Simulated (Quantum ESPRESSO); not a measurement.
## Run report: As, band-structure run (part 1 of 3)

- system: As (R-3m, 2 atoms in the cell)
- method: Kohn-Sham DFT of a periodic cell, PBEsol, PseudoDojo 0.4.1 SR PBEsol standard, no spin polarisation (Quantum ESPRESSO 7.5)

The structure derives from an entry of the Crystallography Open Database.

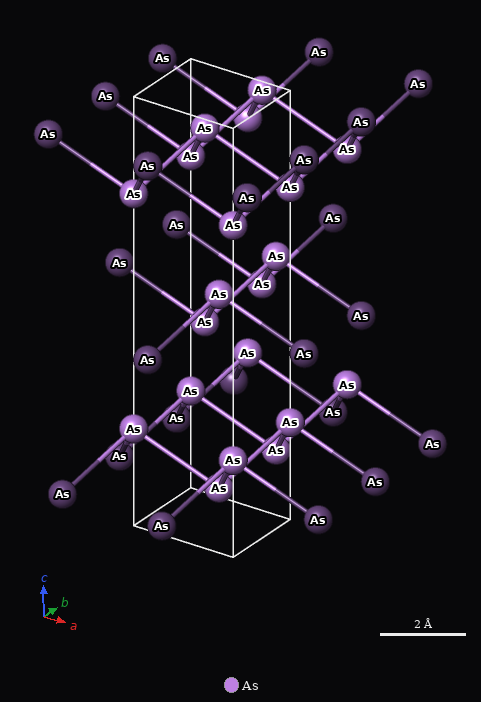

The structure as given in the input (ball-and-stick view of the cell 3 times as large as that of the calculation, set on its symmetry axes, repeated 1 × 2 × 1, seen slightly off an axis; neighbours outside the cell are drawn fainter). An atom can appear more than once, as a periodic image. Near neighbours in the periodic cell (some may lie outside the picture): As has 3 As at 2.51 Å.

## Input file
```
&CONTROL
  calculation = 'scf'
  prefix = 'pwscf'
  outdir = './tmp'
  pseudo_dir = './pseudo'
  tprnfor = .true.
  tstress = .true.
  disk_io = 'low'
/
&SYSTEM
  ibrav = 0
  celldm(1) = 8
  nat = 2
  ntyp = 1
  ecutwfc = 84
  nbnd = 22
  occupations = 'smearing'
  smearing = 'fd'
  degauss = 0.00367493
/
&ELECTRONS
  conv_thr = 4d-10
  electron_maxstep = 120
  mixing_beta = 0.5
/
ATOMIC_SPECIES
As    74.9216 As.upf
CELL_PARAMETERS alat
  0.4442738793236   0.2565016438083   0.8300768443201
 -0.4442738793236   0.2565016438083   0.8300768443201
  0.0000000000000  -0.5130032876402   0.8300768443201
ATOMIC_POSITIONS crystal
As     0.2260000000    0.2260000000    0.2260000000
As     0.7740000000    0.7740000000    0.7740000000
K_POINTS automatic
9 9 9 0 0 0
```

## File bands.in
```
&CONTROL
  calculation = 'bands'
  prefix = 'pwscf'
  outdir = './tmp'
  pseudo_dir = './pseudo'
  disk_io = 'low'
  verbosity = 'high'
/
&SYSTEM
  ibrav = 0
  celldm(1) = 8
  nat = 2
  ntyp = 1
  ecutwfc = 84
  nbnd = 22
  occupations = 'smearing'
  smearing = 'fd'
  degauss = 0.00367493
/
&ELECTRONS
  conv_thr = 1d-08
  electron_maxstep = 120
  mixing_beta = 0.5
  diago_full_acc = .true.
  startingwfc = 'random'
/
ATOMIC_SPECIES
As    74.9216 As.upf
CELL_PARAMETERS alat
  0.4442738793236   0.2565016438083   0.8300768443201
 -0.4442738793236   0.2565016438083   0.8300768443201
  0.0000000000000  -0.5130032876402   0.8300768443201
ATOMIC_POSITIONS crystal
As     0.2260000000    0.2260000000    0.2260000000
As     0.7740000000    0.7740000000    0.7740000000
K_POINTS crystal
60
 0.0000000000  0.0000000000  0.0000000000 1
 0.0625000000  0.0000000000  0.0000000000 1
 0.1250000000  0.0000000000  0.0000000000 1
 0.1875000000  0.0000000000  0.0000000000 1
 0.2500000000  0.0000000000  0.0000000000 1
 0.3125000000  0.0000000000  0.0000000000 1
 0.3750000000  0.0000000000  0.0000000000 1
 0.4375000000  0.0000000000  0.0000000000 1
 0.5000000000  0.0000000000  0.0000000000 1
 0.5000000000  0.0383874312 -0.0383874312 1
 0.5000000000  0.0767748624 -0.0767748624 1
 0.5000000000  0.1151622936 -0.1151622936 1
 0.5000000000  0.1535497248 -0.1535497248 1
 0.5000000000  0.1919371561 -0.1919371561 1
 0.5000000000  0.2303245873 -0.2303245873 1
 0.7696754127  0.5000000000  0.2303245873 1
 0.7311503538  0.5000000000  0.2688496462 1
 0.6926252948  0.5000000000  0.3073747052 1
 0.6541002358  0.5000000000  0.3458997642 1
 0.6155751769  0.5000000000  0.3844248231 1
 0.5770501179  0.5000000000  0.4229498821 1
 0.5385250590  0.5000000000  0.4614749410 1
 0.5000000000  0.5000000000  0.5000000000 1
 0.4285714286  0.4285714286  0.4285714286 1
 0.3571428571  0.3571428571  0.3571428571 1
 0.2857142857  0.2857142857  0.2857142857 1
 0.2142857143  0.2142857143  0.2142857143 1
 0.1428571429  0.1428571429  0.1428571429 1
 0.0714285714  0.0714285714  0.0714285714 1
 0.0000000000  0.0000000000  0.0000000000 1
 0.0365162294  0.0000000000 -0.0365162294 1
 0.0730324587  0.0000000000 -0.0730324587 1
 0.1095486881  0.0000000000 -0.1095486881 1
 0.1460649175  0.0000000000 -0.1460649175 1
 0.1825811468  0.0000000000 -0.1825811468 1
 0.2190973762  0.0000000000 -0.2190973762 1
 0.2556136055  0.0000000000 -0.2556136055 1
 0.2921298349  0.0000000000 -0.2921298349 1
 0.3286460643  0.0000000000 -0.3286460643 1
 0.3651622936  0.0000000000 -0.3651622936 1
 0.6348377064  0.3651622936  0.0000000000 1
 0.5898918042  0.4101081958  0.0000000000 1
 0.5449459021  0.4550540979  0.0000000000 1
 0.5000000000  0.5000000000  0.0000000000 1
 0.5674188532  0.5674188532  0.1151622936 1
 0.6348377064  0.6348377064  0.2303245873 1
 0.6155751769  0.6155751769  0.2688496462 1
 0.5963126474  0.5963126474  0.3073747052 1
 0.5770501179  0.5770501179  0.3458997642 1
 0.5577875884  0.5577875884  0.3844248231 1
 0.5385250590  0.5385250590  0.4229498821 1
 0.5192625295  0.5192625295  0.4614749410 1
 0.5000000000  0.5000000000  0.5000000000 1
 0.5000000000  0.0000000000  0.0000000000 1
 0.5449459021  0.0608603823  0.0608603823 1
 0.5898918042  0.1217207645  0.1217207645 1
 0.6348377064  0.1825811468  0.1825811468 1
 0.6797836085  0.2434415291  0.2434415291 1
 0.7247295106  0.3043019114  0.3043019114 1
 0.7696754127  0.3651622936  0.3651622936 1
```

Command:
```bash
OMP_NUM_THREADS=1 mpirun -n 2 pw.x -nk 2 -in pw.in > pw.out
OMP_NUM_THREADS=1 mpirun -n 2 pw.x -nk 2 -in bands.in > bands.out
```

## Output
```
This program is part of the open-source Quantum ESPRESSO suite
     for quantum simulation of materials; please cite
         "P. Giannozzi et al., J. Phys.:Condens. Matter 21 395502 (2009);
         "P. Giannozzi et al., J. Phys.:Condens. Matter 29 465901 (2017);
         "P. Giannozzi et al., J. Chem. Phys. 152 154105 (2020);
          URL
     in publications or presentations arising from this work. More details at

     Message from routine setup:
     using ibrav=0 with symmetry is DISCOURAGED, use correct ibrav instead

     K-points division:     npool     =       2
     Subspace diagonalization in iterative solution of the eigenvalue problem:
     a serial algorithm will be used

     G-vector sticks info
     --------------------
     sticks:   dense  smooth     PW     G-vecs:    dense   smooth      PW
     Sum        1317    1317    401                30201    30201    5055

     Using Slab Decomposition

     bravais-lattice index     =            0
     lattice parameter (alat)  =       8.0000  a.u.
     unit-cell volume          =     290.5899 (a.u.)^3
     number of atoms/cell      =            2
     number of atomic types    =            1
     number of electrons       =        30.00
     number of Kohn-Sham states=           22
     kinetic-energy cutoff     =      84.0000  Ry
     charge density cutoff     =     336.0000  Ry
     scf convergence threshold =      4.0E-10
     mixing beta               =       0.5000
     number of iterations used =            8  plain     mixing
     Exchange-correlation= PBESOL
                           (   1   4  10   8   0   0   0)

     celldm(1)=   8.000000  celldm(2)=   0.000000  celldm(3)=   0.000000
     celldm(4)=   0.000000  celldm(5)=   0.000000  celldm(6)=   0.000000

     crystal axes: (cart. coord. in units of alat)
               a(1) = (   0.444274   0.256502   0.830077 )
               a(2) = (  -0.444274   0.256502   0.830077 )
               a(3) = (   0.000000  -0.513003   0.830077 )

     reciprocal axes: (cart. coord. in units 2 pi/alat)
               b(1) = (  1.125432  0.649768  0.401569 )
               b(2) = ( -1.125432  0.649768  0.401569 )
               b(3) = ( -0.000000 -1.299537  0.401569 )

     PseudoPot. # 1 for As read from file:
     As.upf
     Pseudo is Norm-conserving + core correction, Zval = 15.0
     Generated using ONCVPSP code by D. R. Hamann
     Using radial grid of 1342 points,  6 beta functions with:
                l(1) =   0
                l(2) =   0
                l(3) =   1
                l(4) =   1
                l(5) =   2
                l(6) =   2

     atomic species   valence    mass     pseudopotential
     As               15.00    74.92160     As( 1.00)

     12 Sym. Ops., with inversion, found

   Cartesian axes

     site n.     atom                  positions (alat units)
         1        As     tau(   1) = (   0.0000000  -0.0000000   0.5627921  )
         2        As     tau(   2) = (   0.0000000  -0.0000000   1.9274384  )

     number of k points=    85  Fermi-Dirac smearing, width (Ry)=  0.0037
                       cart. coord. in units 2pi/alat
        k(    1) = (   0.0000000   0.0000000   0.0000000), wk =   0.0027435
        k(    2) = (  -0.0000000  -0.1443930   0.0446188), wk =   0.0164609
        k(    3) = (  -0.0000000  -0.2887860   0.0892376), wk =   0.0164609
        k(    4) = (  -0.0000000  -0.4331789   0.1338564), wk =   0.0164609
        k(    5) = (  -0.0000000  -0.5775719   0.1784752), wk =   0.0164609
        k(    6) = (  -0.1250480  -0.0721965   0.0892376), wk =   0.0164609
        k(    7) = (  -0.1250480  -0.2165895   0.1338564), wk =   0.0329218
        k(    8) = (  -0.1250480  -0.3609825   0.1784752), wk =   0.0329218
        k(    9) = (  -0.1250480  -0.5053754   0.2230940), wk =   0.0329218
        k(   10) = (  -0.1250480   0.6497684  -0.1338564), wk =   0.0329218
        k(   11) = (  -0.1250480   0.5053754  -0.0892376), wk =   0.0329218
        k(   12) = (  -0.1250480   0.3609825  -0.0446188), wk =   0.0329218
        k(   13) = (  -0.1250480   0.2165895   0.0000000), wk =   0.0164609
        k(   14) = (  -0.2500960  -0.1443930   0.1784752), wk =   0.0164609
        k(   15) = (  -0.2500960  -0.2887860   0.2230940), wk =   0.0329218
        k(   16) = (  -0.2500960  -0.4331789   0.2677128), wk =   0.0329218
        k(   17) = (  -0.2500960   0.7219649  -0.0892376), wk =   0.0329218
        k(   18) = (  -0.2500960   0.5775719  -0.0446188), wk =   0.0329218
        k(   19) = (  -0.2500960   0.4331789   0.0000000), wk =   0.0164609
        k(   20) = (  -0.3751440  -0.2165895   0.2677128), wk =   0.0164609
        k(   21) = (  -0.3751440  -0.3609825   0.3123316), wk =   0.0329218
        k(   22) = (  -0.3751440   0.7941614  -0.0446188), wk =   0.0329218
        k(   23) = (  -0.3751440   0.6497684   0.0000000), wk =   0.0164609
        k(   24) = (  -0.5001920  -0.2887860   0.3569504), wk =   0.0164609
        k(   25) = (  -0.5001920   0.8663579   0.0000000), wk =   0.0164609
        k(   26) = (  -0.0000000  -0.0000000   0.1338564), wk =   0.0054870
        k(   27) = (  -0.0000000  -0.1443930   0.1784752), wk =   0.0164609
        k(   28) = (  -0.0000000  -0.2887860   0.2230940), wk =   0.0164609
        k(   29) = (  -0.0000000  -0.4331789   0.2677128), wk =   0.0164609
        k(   30) = (   0.0000000   0.7219649  -0.0892376), wk =   0.0164609
        k(   31) = (  -0.0000000   0.5775719  -0.0446188), wk =   0.0164609
        k(   32) = (  -0.0000000   0.4331789   0.0000000), wk =   0.0164609
        k(   33) = (  -0.0000000   0.2887860   0.0446188), wk =   0.0164609
        k(   34) = (  -0.1250480  -0.0721965   0.2230940), wk =   0.0164609
        k(   35) = (  -0.1250480  -0.2165895   0.2677128), wk =   0.0329218
        k(   36) = (  -0.1250480  -0.3609825   0.3123316), wk =   0.0329218
        k(   37) = (  -0.1250480   0.7941614  -0.0446188), wk =   0.0329218
        k(   38) = (  -0.1250480   0.6497684   0.0000000), wk =   0.0329218
        k(   39) = (  -0.1250480   0.5053754   0.0446188), wk =   0.0329218
        k(   40) = (  -0.1250480   0.3609825   0.0892376), wk =   0.0329218
        k(   41) = (  -0.2500960  -0.1443930   0.3123316), wk =   0.0164609
        k(   42) = (  -0.2500960  -0.2887860   0.3569504), wk =   0.0329218
        k(   43) = (  -0.2500960   0.8663579   0.0000000), wk =   0.0329218
        k(   44) = (  -0.2500960   0.7219649   0.0446188), wk =   0.0329218
        k(   45) = (  -0.2500960   0.5775719   0.0892376), wk =   0.0329218
        k(   46) = (  -0.2500960   0.4331789   0.1338564), wk =   0.0329218
        k(   47) = (  -0.3751440  -0.2165895   0.4015692), wk =   0.0164609
        k(   48) = (  -0.3751440   0.9385544   0.0446188), wk =   0.0329218
        k(   49) = (  -0.3751440   0.7941614   0.0892376), wk =   0.0329218
        k(   50) = (  -0.3751440   0.6497684   0.1338564), wk =   0.0329218
        k(   51) = (  -0.3751440   0.5053754   0.1784752), wk =   0.0329218
        k(   52) = (   0.6252399   0.3609825  -0.3123316), wk =   0.0164609
        k(   53) = (   0.6252399   0.2165895  -0.2677128), wk =   0.0329218
        k(   54) = (   0.6252399   0.0721965  -0.2230940), wk =   0.0329218
        k(   55) = (   0.5001920   0.2887860  -0.2230940), wk =   0.0164609
        k(   56) = (   0.5001920   0.1443930  -0.1784752), wk =   0.0329218
        k(   57) = (   0.3751440   0.2165895  -0.1338564), wk =   0.0164609
        k(   58) = (  -0.0000000  -0.0000000   0.2677128), wk =   0.0054870
        k(   59) = (  -0.0000000  -0.1443930   0.3123316), wk =   0.0164609
        k(   60) = (  -0.0000000  -0.2887860   0.3569504), wk =   0.0164609
        k(   61) = (  -0.0000000   0.8663579   0.0000000), wk =   0.0164609
        k(   62) = (  -0.0000000   0.7219649   0.0446188), wk =   0.0164609
        k(   63) = (  -0.0000000   0.5775719   0.0892376), wk =   0.0164609
        k(   64) = (  -0.1250480  -0.0721965   0.3569504), wk =   0.0164609
        k(   65) = (  -0.1250480  -0.2165895   0.4015692), wk =   0.0329218
        k(   66) = (  -0.1250480   0.9385544   0.0446188), wk =   0.0329218
        k(   67) = (  -0.1250480   0.7941614   0.0892376), wk =   0.0329218
        k(   68) = (  -0.1250480   0.6497684   0.1338564), wk =   0.0329218
        k(   69) = (  -0.2500960  -0.1443930   0.4461881), wk =   0.0164609
        k(   70) = (  -0.2500960   1.0107509   0.0892376), wk =   0.0329218
        k(   71) = (  -0.2500960   0.8663579   0.1338564), wk =   0.0329218
        k(   72) = (  -0.2500960   0.7219649   0.1784752), wk =   0.0329218
        k(   73) = (   0.7502879   0.4331789  -0.2677128), wk =   0.0164609
        k(   74) = (   0.7502879   0.2887860  -0.2230940), wk =   0.0329218
        k(   75) = (   0.6252399   0.3609825  -0.1784752), wk =   0.0164609
        k(   76) = (   0.0000000   0.0000000   0.4015692), wk =   0.0054870
        k(   77) = (   0.0000000  -0.1443930   0.4461881), wk =   0.0164609
        k(   78) = (   0.0000000   1.0107509   0.0892376), wk =   0.0164609
        k(   79) = (   0.0000000   0.8663579   0.1338564), wk =   0.0164609
        k(   80) = (  -0.1250480  -0.0721965   0.4908069), wk =   0.0164609
        k(   81) = (  -0.1250480   1.0829474   0.1338564), wk =   0.0329218
        k(   82) = (  -0.1250480   0.9385544   0.1784752), wk =   0.0329218
        k(   83) = (   0.8753359   0.5053754  -0.2230940), wk =   0.0164609
        k(   84) = (  -0.0000000  -0.0000000   0.5354257), wk =   0.0054870
        k(   85) = (   0.0000000   1.1551438   0.1784752), wk =   0.0164609

     Dense  grid:    30201 G-vectors     FFT dimensions: (  45,  45,  45)

     Initial potential from superposition of free atoms

     starting charge      29.9996, renormalised to      30.0000
     Starting wfcs are   18 randomized atomic wfcs +    4 random wfcs

     Self-consistent Calculation

     iteration #  1     ecut=    84.00 Ry     beta= 0.50
     Davidson diagonalization with overlap
     ethr =  1.00E-02,  avg # of iterations =  6.1

     Threshold (ethr) on eigenvalues was too large:
     Diagonalizing with lowered threshold

     Davidson diagonalization with overlap
     ethr =  3.84E-05,  avg # of iterations =  5.7

     total energy              =    -423.73087176 Ry
     estimated scf accuracy    <       0.01169142 Ry

     iteration #  2     ecut=    84.00 Ry     beta= 0.50
     Davidson diagonalization with overlap
     ethr =  3.90E-05,  avg # of iterations =  1.0

     total energy              =    -423.73083036 Ry
     estimated scf accuracy    <       0.00224575 Ry

     iteration #  3     ecut=    84.00 Ry     beta= 0.50
     Davidson diagonalization with overlap
     ethr =  7.49E-06,  avg # of iterations =  1.3
```

The PBEsol band structure behind this (2 atoms in its input) took 3.7 min of wall time on 2 MPI ranks of Intel Xeon at 2.5 GHz (Skylake/Cascade Lake). The host was shared with other jobs.
